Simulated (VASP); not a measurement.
# How the atoms of NiTe₂ vibrate

NiTe₂ in the trigonal space group P3̄m1, a = 3.744 Å and c = 5.096 Å. Drawn are two of the zone-centre modes. The arrows give direction and relative size of each atom's displacement. Modes computed with LDA+U in VASP, at the computed lattice constants.

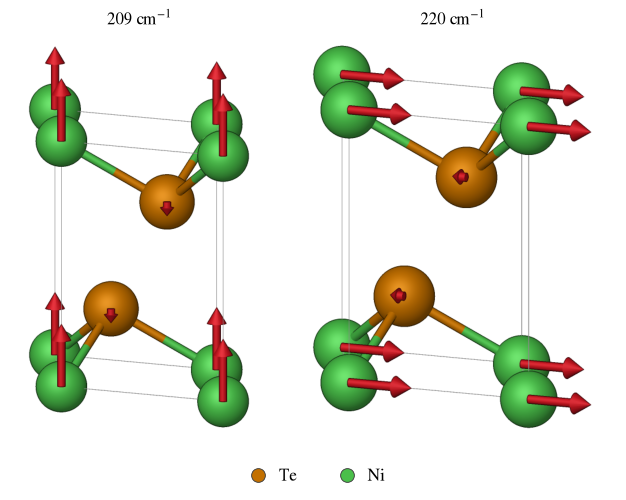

The mode at 209 cm⁻¹: Ni has 81 % of the kinetic energy. The mode at 220 cm⁻¹ is twofold, so the motion can also point elsewhere; in it Ni has 81 % of the kinetic energy.

The run is spin-polarised.

Cost of the run (VASP, finite displacements, LDA+U, spin-polarised, NiTe2, 3 atoms, k-mesh 10×10×6, cutoff 450 eV): 9.3 min of wall time on 4 MPI ranks of AMD EPYC 7R43 (Zen 3), shared host.
